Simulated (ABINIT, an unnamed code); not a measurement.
LiH (Fm-3m), treated twice.

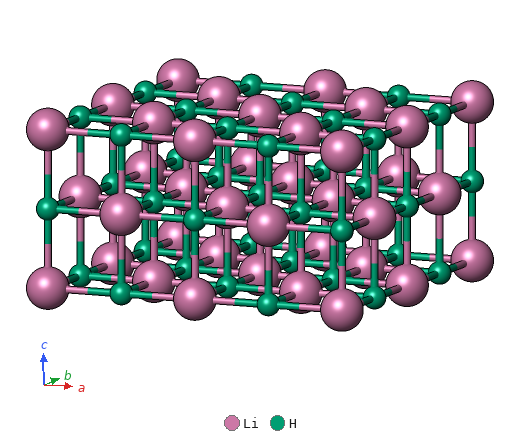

The structure (lithium pink, hydrogen teal). 2×2×1 conventional cells are drawn. Some periodic images of atoms are drawn too.

The database entry behind the starting cell differs from later determinations by our own check (the deuteride, about 0.2 % short), so it need not match the best structure at ambient conditions.

```
Li H
1.0
     0.00000    2.03675    2.03675
     2.03675    0.00000    2.03675
     2.03675    2.03675    0.00000
Li H
1 1
Direct
  0.00000 0.00000 0.00000
  0.50000 0.50000 0.50000
```

The cell and positions come from the Crystallography Open Database and are kept as given unless a step says otherwise.

The first (ABINIT, G0W0 on PBE, norm-conserving files, 8×8×8 mesh, 127 bands, screening to 283 eV, Godby-Needs plasmon pole) moved the gap on the mesh from 3.02 eV to 4.97 eV.

What gap does the second give (ABINIT, G0W0 on PBE, norm-conserving files, 8×8×8 mesh, 127 bands, screening to 283 eV, Hybertsen-Louie plasmon pole)?

4.94 eV, that is −0.04 eV from the first. These two treatments agree here; that need not hold for other pole counts or grids.

In the G0W0 run levels were corrected at 2 k points alone, so a gap called «on the mesh» is the least over those, and an edge elsewhere would be missed.

Measured cost of this study's runs, whether or not they are used above (ABINIT, PBE, LiH, 2 atoms, k-mesh 8×8×8, cutoff 33 Ha), all on 8 MPI ranks of Intel Xeon Platinum 8488C (Sapphire Rapids), shared host:

| run | bands | screening cutoff | frequencies | runs | wall time |
| --- | --- | --- | --- | --- | --- |
| SCF | – | – | – | 1 | 2 s |
| states at fixed density | 316 | – | – | 1 | 5.2 s |
| screening | 127 | 10.4 Ha | plasmon pole | 1 | 60 s |
| G0W0 self-energy | 127 | 10.4 Ha | plasmon pole | 2 | 12 s each |

Each time is that of one step. Some steps read the files of earlier runs, which need not all be listed here.

[Paths, hosts, dates, memory and timing lines, banners, echoed tables and standing remarks are left out of the program output.]

[Logs are printed without paths, hosts, clocks, repeated set-up lines and the standing remarks that a program may print on its own settings, such as how far it seeks lower states.]

[Runs of the session that timed out or met a known fault of the program may be left out.]

[Hosts, paths, dates, database ids (printed as entryN), source tags and the programs' standing remarks are cut or masked in the printed files.]

[G0W0 gaps are taken among the corrected bands and points alone; a level outside them can change the order at an edge.]

[Where the unnamed code stands beside ABINIT at settings called matched, ABINIT's density can come from a denser mesh and the files from another edition; pairs whose starting gaps differed by over 0.03 eV were left out, so agreement reads better than it is.]
